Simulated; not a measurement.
# Angle-resolved view of the (100) face of bcc Ba (6-atom slab)

Wanted: the bands by layer, the work function or ionisation potential, and valence spectra of the (100) face of bcc Ba (6-atom slab). Spin–orbit coupling is left out of the bands unless a step names it.

Method: DFT, PBEsol, plane-wave PAW, default files, scalar-relativistic.

## 1. Starting point

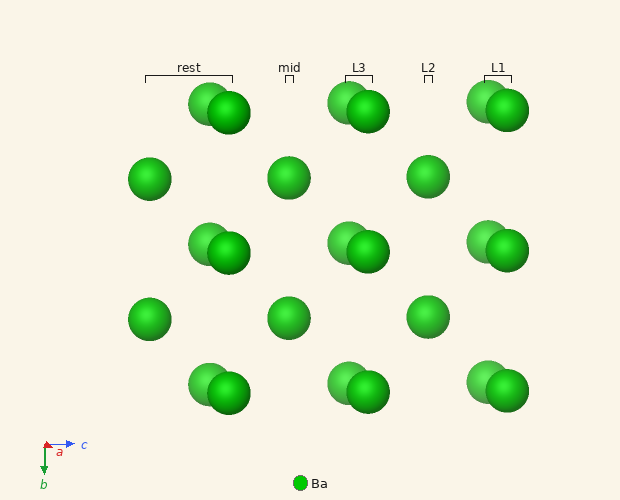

Start, viewed from the side, with the c axis across the page; barium green. 1×2×1 cells are drawn. Some periodic images of atoms are drawn too.

The cell holds 6 atoms: 6 Ba. Its edges and angles: a = 5.013 Å, b = 5.013 Å, c = 28.532 Å, α = 90.0°, β = 90.0°, γ = 90.0°. It derives from Ba. How the cell was made: stoichiometric; both faces alike. Regions: L1, 1 atom (1 Ba); L2, 1 atom (1 Ba); L3, 1 atom (1 Ba); mid, 1 atom (1 Ba); rest, 2 atoms (2 Ba). Vacuum lies along c.

## 2. Relaxing the atoms

Levels and vacuum steps follow bond lengths, so the atoms are relaxed first. 2 atoms are held to stand for the bulk.

input.yaml

```yaml
crystal:
  lattice:
    - [5.013, 0.0, 0.0]
    - [0.0, 5.013, 0.0]
    - [0.0, 0.0, 28.5325]
  atoms:
    - { symbol: Ba, position: [1.0, 1.0, 0.719617979] }
    - { symbol: Ba, position: [0.5, 0.5, 0.631770788] }
    - { symbol: Ba, position: [1.0, 1.0, 0.543923596] }
    - { symbol: Ba, position: [0.5, 0.5, 0.456076404] }
    - { symbol: Ba, position: [1.0, 1.0, 0.368229212] }
    - { symbol: Ba, position: [0.5, 0.5, 0.280382021] }
kpoints:
  mp_grid: { grid: [6, 6, 1] }
scf:
  occupations: { method: fermi_dirac, width: 0.05 }
  n_extra_bands: 8
hamiltonian:
  xc: pbesol
  pseudopotentials: { kind: paw }
output:
  forces: true
  write_potential: true
  volumetric_format: []
relax:
  f_tol: 0.03
  max_steps: 45
  constraints: [{ sites: [2, 3] }]
```

Launch:

```bash
dft run input.yaml --threads 4 --pin off --max-ram 10240MiB --backend cpu --events-out ev --progress --plain --runs-dir out
```

Numbers of over 12 decimals in the logs are rounded to 6 here.

What it wrote:

```text
scf.n_extra_bands = 8 over 30 filled bands (N_el = 60.0): the run solves 38 bands
Engine: dft, x86_64-unknown-linux-gnu
Pseudopotentials: kind: paw
Pseudopotential: Ba, paw, valence charge 10, recommended cutoff 420 eV (normal), Ba.paw
Functional definition: PBEsol
  exchange = pbesol_x
  correlation = pbesol_c
Crystal: 6 atoms, lattice volume = 717.027 Å³
Basis set: ecut = 420 eV, 14059 PW (Γ), exchange–correlation on 72×72×384 points (8 copies of the dense FFT grid, shifted against one another)
Bands: 38, of which v1, the nominal top of the filled ones, is band 30 counted from 1 (29 counted from 0)
Symmetry: 16 space group operations
Space group: P4/nmm (ITA 129), of the structure as read, at distance tolerance 9.0e-5 Å
k-points: 10 of 36
Non-local potential: Ba, projectors of the file, l = 0: 3, l = 1: 2, l = 2: 2, l = 3: 2
PAW form: soft (Blöchl's): semilocal exchange-correlation on the pseudo side does not see the compensation charge
PAW frozen core: Ba, regenerated for the run's functional, and the local potential with it (the file was generated under x = pbe(κ = 0.804, μ = 0.219515), c = pbe(β = 0.066725))
PAW one-centre angular grid: Ba, 194 points (default); XC on 64 Gauss nodes
Initial density: superposition of atomic densities (neutral atoms: chi_scale 0, normalization atom), corrected by the library's trained network
Initial wavefunctions: pseudopotential atomic-orbital guess
Functional: x = pbesol(κ = 0.804, μ = 0.123457), c = pbesol(β = 0.046)
SCF iter   1: F=—  HF=-35174.453674 eV  |F-HF|=—  |Δ(HF+E_count)|=         —  Δρ=1.34e-3  dr2=5.99e-2  ethr=1.77e-3  ⟨swp⟩=17.1  Hψ=2964  notcnv=0
preconditioner: auto → LDOS  [metal: Δε(μ)=0.067 eV  Ē_g=1.365 eV  σ=0.050 eV  W_gap=0.31  n_scr=72 (ndim 8)  ℏωp=4.8 eV  f_vac=0.395  D(μ)=7.60/eV (n_scr^D=32)  β→1.0]
SCF iter   2: F=—  HF=-35174.451900 eV  |F-HF|=—  |Δ(HF+E_count)|=   1.77e-3  Δρ=3.81e-4  dr2=1.35e-2  ethr=9.98e-5  ⟨swp⟩=3.6  Hψ=630  notcnv=0
SCF iter   3: F=—  HF=-35174.451926 eV  |F-HF|=—  |Δ(HF+E_count)|=   2.61e-5  Δρ=1.40e-4  dr2=5.31e-4  ethr=2.25e-5  ⟨swp⟩=1.4  Hψ=385  notcnv=0
SCF iter   4: F=—  HF=-35174.452022 eV  |F-HF|=—  |Δ(HF+E_count)|=   9.66e-5  Δρ=4.51e-5  dr2=3.74e-5  ethr=8.86e-7  ⟨swp⟩=3.0  Hψ=705  notcnv=0
iter 5 did not close the SCF: its close was put off for the readings that it lacked (scf_convergence_deferred on its scf_iter line)
SCF iter   5: F=-35174.452020 eV  HF=-35174.452024 eV  |F-HF|=4.18e-6  |Δ(HF+E_count)|=   1.92e-6  Δρ=1.64e-5  dr2=5.72e-6  ethr=6.24e-8  ⟨swp⟩=2.3  Hψ=623  notcnv=0
SCF iter   6: F=-35174.452023 eV  HF=-35174.452023 eV  |F-HF|=1.83e-7  |Δ(HF+E_count)|=   8.19e-7  Δρ=4.33e-6  dr2=3.02e-7  ethr=9.54e-9  ⟨swp⟩=11.9  Hψ=3541  notcnv=0
SCF 1 converged in 6 iterations: F = -35174.452023 eV  dr2 = 3.02e-7
  greatest PAW one-centre occupation: 0.959 electrons in one spin orbital (limit 2), on the Ba atom at site 5 (counted from 0), in its partial waves of l = 0
relax step   1: F+E_penalty+E_count = -35174.45202315 eV  Δ(F+E_penalty+E_count) = +0.000e0 eV  max|allowed force component| = 1.270e-1 eV/Å  Δτ_max = 0.0000 Å  (6 SCF iters, dr2 threshold 2.25e-5 eV, accepted)
Initial density: handed on by an earlier stage of this run
Initial wavefunctions: those handed on with the density
iter 1 solved again at ethr=3.17e-4 eV; its pass at ethr=3.10e-3 eV (dr2=1.90e-1 eV) is discarded
SCF iter   1: F=—  HF=-35174.480480 eV  |F-HF|=—  |Δ(HF+E_count)|=         —  Δρ=8.84e-4  dr2=1.90e-1  ethr=3.17e-4  ⟨swp⟩=1.4  Hψ=1526  notcnv=0
preconditioner: auto → LDOS  [metal: Δε(μ)=0.059 eV  Ē_g=1.366 eV  σ=0.050 eV  W_gap=0.29  n_scr=72 (ndim 8)  ℏωp=4.8 eV  f_vac=0.402  D(μ)=7.91/eV (n_scr^D=32)  β→1.0]
SCF iter   2: F=—  HF=-35174.473535 eV  |F-HF|=—  |Δ(HF+E_count)|=   6.94e-3  Δρ=3.16e-4  dr2=1.34e-2  ethr=3.17e-4  ⟨swp⟩=1.9  Hψ=405  notcnv=0
SCF iter   3: F=—  HF=-35174.473344 eV  |F-HF|=—  |Δ(HF+E_count)|=   1.91e-4  Δρ=1.08e-4  dr2=7.41e-4  ethr=2.23e-5  ⟨swp⟩=1.7  Hψ=393  notcnv=0
SCF iter   4: F=—  HF=-35174.473527 eV  |F-HF|=—  |Δ(HF+E_count)|=   1.83e-4  Δρ=5.53e-5  dr2=4.99e-5  ethr=1.24e-6  ⟨swp⟩=2.5  Hψ=638  notcnv=0
SCF iter   5: F=—  HF=-35174.473519 eV  |F-HF|=—  |Δ(HF+E_count)|=   8.01e-6  Δρ=1.13e-5  dr2=2.61e-6  ethr=8.32e-8  ⟨swp⟩=2.0  Hψ=634  notcnv=0
SCF iter   6: F=-35174.473519 eV  HF=-35174.473519 eV  |F-HF|=7.13e-8  |Δ(HF+E_count)|=   1.09e-7  Δρ=3.38e-6  dr2=2.05e-7  ethr=1.68e-9  ⟨swp⟩=12.9  Hψ=3318  notcnv=0
SCF 2 converged in 6 iterations: F = -35174.473519 eV  dr2 = 2.05e-7
relax step   2: F+E_penalty+E_count = -35174.47351908 eV  Δ(F+E_penalty+E_count) = -2.150e-2 eV  max|allowed force component| = 7.775e-2 eV/Å  Δτ_max = 0.0756 Å  (6 SCF iters, dr2 threshold 1.01e-6 eV, accepted)
iter 1 solved again at ethr=4.51e-4 eV; its pass at ethr=3.10e-3 eV (dr2=2.70e-1 eV) is discarded
SCF iter   1: F=—  HF=-35174.503399 eV  |F-HF|=—  |Δ(HF+E_count)|=         —  Δρ=1.28e-3  dr2=2.63e-1  ethr=4.51e-4  ⟨swp⟩=1.1  Hψ=1578  notcnv=0
preconditioner: auto → LDOS  [metal: Δε(μ)=0.044 eV  Ē_g=1.366 eV  σ=0.050 eV  W_gap=0.21  n_scr=72 (ndim 8)  ℏωp=4.8 eV  f_vac=0.413  D(μ)=7.69/eV (n_scr^D=32)  β→1.0]
SCF iter   2: F=—  HF=-35174.491689 eV  |F-HF|=—  |Δ(HF+E_count)|=   1.17e-2  Δρ=4.16e-4  dr2=1.44e-2  ethr=4.38e-4  ⟨swp⟩=2.4  Hψ=456  notcnv=0
SCF iter   3: F=—  HF=-35174.492165 eV  |F-HF|=—  |Δ(HF+E_count)|=   4.75e-4  Δρ=1.64e-4  dr2=1.49e-3  ethr=2.41e-5  ⟨swp⟩=2.0  Hψ=439  notcnv=0
SCF iter   4: F=—  HF=-35174.492177 eV  |F-HF|=—  |Δ(HF+E_count)|=   1.29e-5  Δρ=8.27e-5  dr2=9.14e-5  ethr=2.48e-6  ⟨swp⟩=2.0  Hψ=610  notcnv=0
SCF iter   5: F=—  HF=-35174.492325 eV  |F-HF|=—  |Δ(HF+E_count)|=   1.48e-4  Δρ=1.73e-5  dr2=8.28e-6  ethr=1.52e-7  ⟨swp⟩=2.0  Hψ=636  notcnv=0
SCF iter   6: F=—  HF=-35174.492325 eV  |F-HF|=—  |Δ(HF+E_count)|=   3.55e-7  Δρ=4.95e-6  dr2=3.62e-7  ethr=1.38e-8  ⟨swp⟩=2.0  Hψ=439  notcnv=0
SCF iter   7: F=-35174.492325 eV  HF=-35174.492325 eV  |F-HF|=2.08e-8  |Δ(HF+E_count)|=   3.50e-8  Δρ=1.31e-6  dr2=4.31e-8  ethr=1.67e-10  ⟨swp⟩=11.8  Hψ=3095  notcnv=0
SCF 3 converged in 7 iterations: F = -35174.492325 eV  dr2 = 4.31e-8
relax step   3: F+E_penalty+E_count = -35174.49232499 eV  Δ(F+E_penalty+E_count) = -1.881e-2 eV  max|allowed force component| = 5.292e-2 eV/Å  Δτ_max = 0.1414 Å  (7 SCF iters, accepted)
[...]
relax step   4: F+E_penalty+E_count = -35174.49692287 eV  Δ(F+E_penalty+E_count) = -4.598e-3 eV  max|allowed force component| = 2.611e-3 eV/Å  Δτ_max = 0.0866 Å  (6 SCF iters, dr2 threshold 1.05e-6 eV, accepted)
iter 1 solved again at ethr=4.26e-10 eV; its pass at ethr=3.10e-3 eV (dr2=2.55e-7 eV) is discarded
SCF iter   1: F=—  HF=-35174.496913 eV  |F-HF|=—  |Δ(HF+E_count)|=         —  Δρ=3.90e-6  dr2=2.55e-7  ethr=4.26e-10  ⟨swp⟩=1.0  Hψ=1002  notcnv=0
preconditioner: auto → LDOS  [metal: Δε(μ)=0.056 eV  Ē_g=1.357 eV  σ=0.050 eV  W_gap=0.27  n_scr=72 (ndim 8)  ℏωp=4.8 eV  f_vac=0.415  D(μ)=7.54/eV (n_scr^D=32)  β→1.0]
SCF iter   2: F=-35174.496923 eV  HF=-35174.496923 eV  |F-HF|=5.02e-8  |Δ(HF+E_count)|=   9.56e-6  Δρ=2.00e-6  dr2=8.11e-8  ethr=1.67e-10  ⟨swp⟩=9.4  Hψ=2877  notcnv=0
SCF 5 converged in 2 iterations: F = -35174.496923 eV  dr2 = 8.11e-8
relax step   5: F+E_penalty+E_count = -35174.49692290 eV  Δ(F+E_penalty+E_count) = -2.744e-8 eV  max|allowed force component| = 2.568e-3 eV/Å  Δτ_max = 0.0000 Å  (2 SCF iters, accepted)
NSCF: frozen V_eff on 10 k-points
the band table was solved once a step of the walk had ended and its energy, with any forces and stress, was formed, with the checks that follow a solve (1888 applications of the Hamiltonian). They found nothing against the state; the energy, forces and stress were not computed again (output.eigenvalues in the input reference)
WARN: The output density's exchange-correlation potential varies sharply where the density is thin. Do not read a vacuum level from v_tot or v_xc, or from such a field of the output density. On a cell that repeats whose density bears no net charge and no dipole along the vacuum's axis use v_es (v_loc + v_h of the components); under efield.dipole_correction with no amplitude use v_es + v_field, which holds any externa [...]
SCF converged after 2 iterations
Free energy (F): -35174.496923 eV
Harris-Foulkes:  -35174.496923 eV  (|F-HF|=5.02e-8)
Internal energy: -35174.431776 eV  (E = F + TS)
E sigma→0 (E₀):  -35174.464349 eV
Entropy (-TS):   -0.065147 eV (-10.858 meV/atom)
Fermi energy:    1.960038 eV
--- Per-component energies (eV) ---
  E_band       = -746.280552
  E_kinetic    = 997.287987
  E_local      = -17844.645171  (includes V_loc(G=0)·N_el)
  E_nonlocal   = 350.686059
  E_hartree    = 8384.856781
  E_xc         = -988.905157
  E_vxc        = -797.519575  (∫ρ·V_xc dr)
  E_paw        = -30842.845693  (= ΣΔE_a)
  E_vpaw       = -221.791059  (= ΣTr[D̂ρ^β])
  E_aug_tail   = -0.000012  (compensation charges beyond the density's cutoff)
  E_ewald      = 4768.224830
  E_core_change = 0.908599  (= ΣΔE_core)
  E_smearing   = -0.065147  (= −TS)
  E_closure    = 0.000000  (closes the sum)
  Σ components = -35174.496923   (vs F -35174.496923, Δ=0.00e0)
--- Forces (eV/Å), atoms counted from 1 ---
  atom   1  Ba    -0.00000000     0.00000000     0.00252674
  atom   2  Ba     0.00000000     0.00000000     0.00256804
  atom   3  Ba     0.00000000     0.00000000    -0.03540993
  atom   4  Ba     0.00000000     0.00000000     0.03540993
  atom   5  Ba     0.00000000     0.00000000    -0.00256804
  atom   6  Ba     0.00000000     0.00000000    -0.00252674
  max |Σ_I F_I| component: 6.94e-18 eV/Å
--- Band table (eV; the first three rows and the last of 10) ---
  k-point 0: bands = [... 26 lower, 0.5225, 1.2345, 1.4062, 1.5499, 1.6889, 1.7007, 2.2878, 2.7023, ... 4 higher]
  k-point 1: bands = [... 26 lower, 0.6714, 1.3074, 1.5534, 1.6738, 1.6843, 1.9161, 2.3277, 2.6693, ... 4 higher]
  k-point 2: bands = [... 26 lower, 0.9577, 1.2873, 1.5308, 1.6675, 1.9945, 2.2919, 2.5276, 2.7055, ... 4 higher]
  k-point 9: bands = [... 26 lower, 1.7089, 1.7089, 2.3184, 2.3184, 2.3635, 2.3635, 2.4744, 2.4744, ... 4 higher]
--- Relaxed structure (5 steps of the walk, 5 accepted, 0 SCFs on fresh bases) ---
  F+E_penalty+E_count = -35174.49692290 eV   max|allowed force component| = 2.568e-3 eV/Å
  atoms:
    - { symbol: Ba, position: [1.0, 1.0, 0.709113] }
    - { symbol: Ba, position: [0.5, 0.5, 0.622984] }
    - { symbol: Ba, position: [1.0, 1.0, 0.543924] }
    - { symbol: Ba, position: [0.5, 0.5, 0.456076] }
    - { symbol: Ba, position: [1.0, 1.0, 0.377016] }
    - { symbol: Ba, position: [0.5, 0.5, 0.290887] }
```

Elapsed: 14 s, on 4 threads of Intel Xeon 6975P-C (Granite Rapids), shared host; peak memory 1.3 GiB; 50 s of CPU time.

Relaxation path:

```csv
step,energy less that of the first step (eV),largest force component (eV/Å)
1,0.0000,0.1270
2,-0.0215,0.0777
3,-0.0403,0.0529
4,-0.0449,0.0026
5,-0.0449,0.0026
```

Forces are held to the 16 operations that the run works with; a distortion that breaks them can't arise in this run.

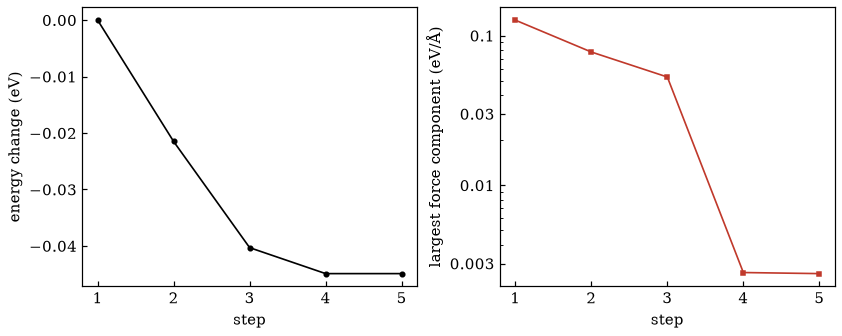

Energy and largest force along the relaxation.

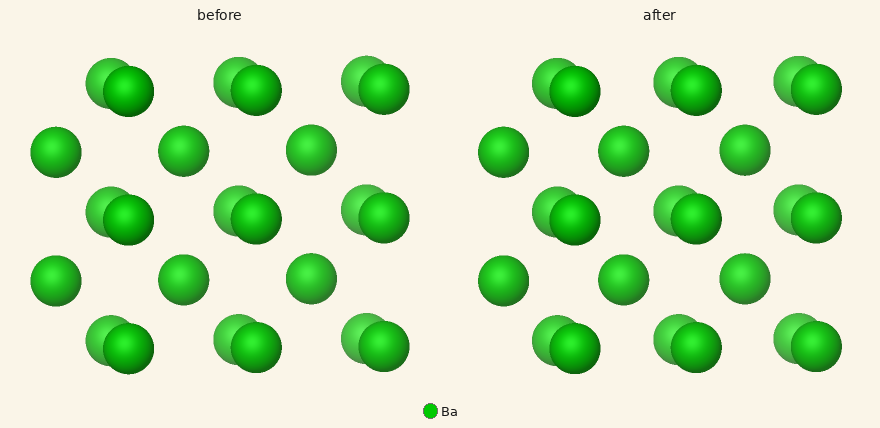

Before and after, at one scale.

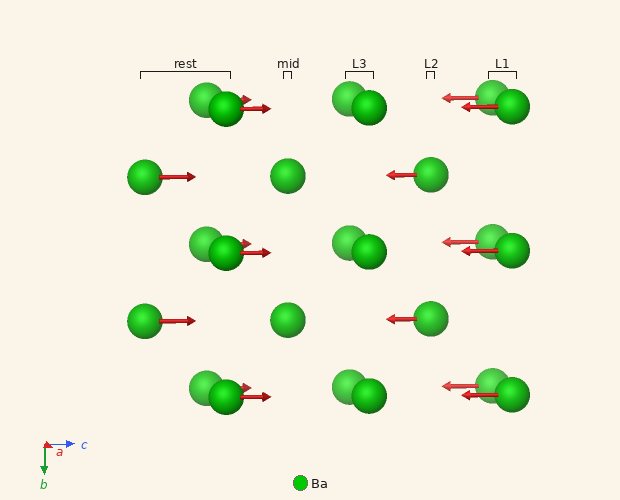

Displacements in the relaxation, exaggerated; the longest in the cell stands for 0.30 Å. 1×2×1 cells are drawn. Some periodic images of atoms are drawn too.

The atoms that moved most (Å):

```csv
atom,dx,dy,dz,length
Ba1,0.000,0.000,-0.300,0.300
Ba6,0.000,0.000,0.300,0.300
Ba2,0.000,0.000,-0.251,0.251
Ba5,0.000,0.000,0.251,0.251
```

The relaxed structure:

```xyz
6
Lattice="5.0130 0.0000 0.0000 0.0000 5.0130 0.0000 0.0000 0.0000 28.5325" Properties=species:S:1:pos:R:3
Ba    5.0130    5.0130   20.2328
Ba    2.5065    2.5065   17.7753
Ba    5.0130    5.0130   15.5195
Ba    2.5065    2.5065   13.0130
Ba    5.0130    5.0130   10.7572
Ba    2.5065    2.5065    8.2997
```

Numbers from this step:

```
free energy               : -35174.4969 eV
energy at zero smearing   : -35174.4643 eV
smearing term TS          : 0.06515 eV
Fermi energy              : 1.960 eV
symmetry operations       : 16
work function, upper face : 2.397 eV
work function, lower face : 2.397 eV
```

The relaxation ends 7.5 meV an atom lower, with a largest force component of 0.0026 eV/Å on the free atoms.

(Continued in part 2 of 3.)

[Logs are printed without paths, hosts, clocks, repeated set-up lines and the standing remarks that a program may print on its own settings, such as how far it seeks lower states.]

[Hosts, paths, dates, database ids (printed as entryN), source tags and the programs' standing remarks are cut or masked in the printed files.]

[Maps of the electrostatic potential energy from the program leave out the sawtooth potential of an applied field or a dipole correction, so their vacuum need not be flat; work functions include it.]
